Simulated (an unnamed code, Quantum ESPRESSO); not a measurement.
# LiCl: vibrational entropy S against temperature, fitted and tested on a withheld row

The database entry behind the starting cell differs from later determinations by our own check (0.1 to 0.3 % short, probably kX units), so it need not match the best structure at ambient conditions.

System: LiCl, 1 Li and 1 Cl in the cell, space group Fm-3m. Cell as run: a = 3.516, b = 3.516, c = 3.516 Å, angles 60.0, 60.0, 60.0°, 2 atoms.

Method: DFT LDA, scalar-relativistic, plane waves, JTH PAW pseudopotentials (Quantum ESPRESSO 7.5). Settings shared by all rows: cutoff 50 Ry, 8×8×8 k-mesh, fixed occupations, 4×4×4 q-mesh, acoustic sum rule “crystal”, DOS mesh 16×16×16. QE JTH and the unnamed code, PseudoDojo differ by 2.5 cm⁻¹ in the root mean square and by 4.2 cm⁻¹ at most, 1.0 % of the highest mode compared (acoustic modes at Γ left out; ph.x's values are those before the sum rule); the two use different potentials, and the cell was not relaxed for the second set. These are harmonic frequencies at zero temperature: anharmonic shifts and linewidths and thermal expansion are left out.

Harmonic thermodynamic functions per atom, summed over the density of states scaled to three modes an atom; melting is ignored.

Results; the value marked ? is withheld:

```
temperature (K)  vibrational entropy S (J/mol-atom/K)
              0                                  0.00
             50                                  1.44
            100                                  7.13
            200                                 18.88
            300                                     ?
            400                                 34.35
            500                                 39.68
            600                                 44.10
            700                                 47.86
            800                                 51.14
            900                                 54.04
           1000                                 56.65
```

**Question.** Choose a law, fit it, and give the withheld vibrational entropy S (temperature = 300 K).

**Law.** At high temperature the harmonic entropy is S = 3R [ln(T/θ₀) + 1] + b/T², with kθ₀ the geometric mean of ħω, so S − 3R ln T is a straight line in 1/T² (3R = 24.943 J/(mol K), T in K). Only rows from 300 K up are used. In symbols, S − 3R ln T = c0 + c1 (10⁴/T²), with vibrational entropy S in J/mol-atom/K.

**Fit.** Least squares on 7 rows: the means are 0.026951 for 10⁴/T² and -115.475 for S − 3R ln T; the sums about the means are Sxx = 0.00210642 and Sxy = 0.022475. So c1 = Sxy/Sxx = 10.6698 and c0 = -115.475 − c1 × 0.026951 = -115.762.

```
temperature (K)    10⁴/T²  S − 3R ln T  computed     fit  computed − fit
            400    0.0625    -115.0975     34.35  34.352          -0.002
            500      0.04    -115.3335     39.68  39.678           0.002
            600  0.027778    -115.4612     44.10  44.096           0.004
            700  0.020408    -115.5462     47.86  47.862          -0.002
            800  0.015625    -115.5969     51.14  51.142          -0.002
            900  0.012346    -115.6349     54.04  54.045          -0.005
           1000      0.01    -115.6529     56.65  56.648           0.002
```

The intercept is 3R (1 − ln θ₀), so θ₀ = exp(1 − c0/3R) = 282 K, or 196 cm⁻¹.

**Prediction.** At temperature = 300 K, 10⁴/T² = 0.11111, the fit gives S − 3R ln T = -114.5765, so the law predicts 27.695 J/mol-atom/K. The computed value is 27.67 J/mol-atom/K, 0.025 below the prediction (0.1 % of it). The row lies beyond the fitted rows, so this is an extrapolation.

So the prediction fails: the law follows the fitted rows but not this one.

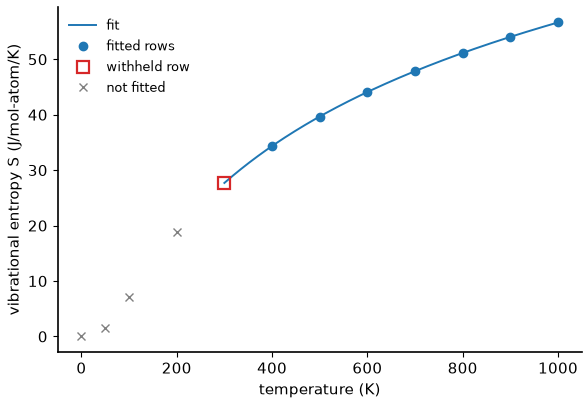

The rows, the fitted law and the withheld row.

Measured cost of this study's runs, whether or not they are used above (LDA, LiCl, 2 atoms, k-mesh 8×8×8, cutoff 50 Ry), on shared hosts:

| program | run | q-mesh | hardware | wall time |
| --- | --- | --- | --- | --- |
| Quantum ESPRESSO's pw.x | SCF | – | 2 MPI ranks of Intel Xeon Platinum 8375C at 2.90GHz (Ice Lake) | 3.4 s |
| Quantum ESPRESSO's ph.x | phonons by linear response | 4×4×4 | 2 MPI ranks of Intel Xeon Platinum 8375C at 2.90GHz (Ice Lake) | 11 min |
| Quantum ESPRESSO's matdyn.x | phonon density of states | 4×4×4 | 1 thread of Intel Xeon Platinum 8375C at 2.90GHz (Ice Lake) | 4.8 s |

Each time is that of one step. Some steps read the files of earlier runs, which need not all be listed here.

[Host names and launcher messages were left out of these logs when they were recorded.]

[Logs are printed without paths, hosts, clocks, repeated set-up lines and the standing remarks that a program may print on its own settings, such as how far it seeks lower states.]

[Hosts, paths, dates, database ids (printed as entryN), source tags and the programs' standing remarks are cut or masked in the printed files.]
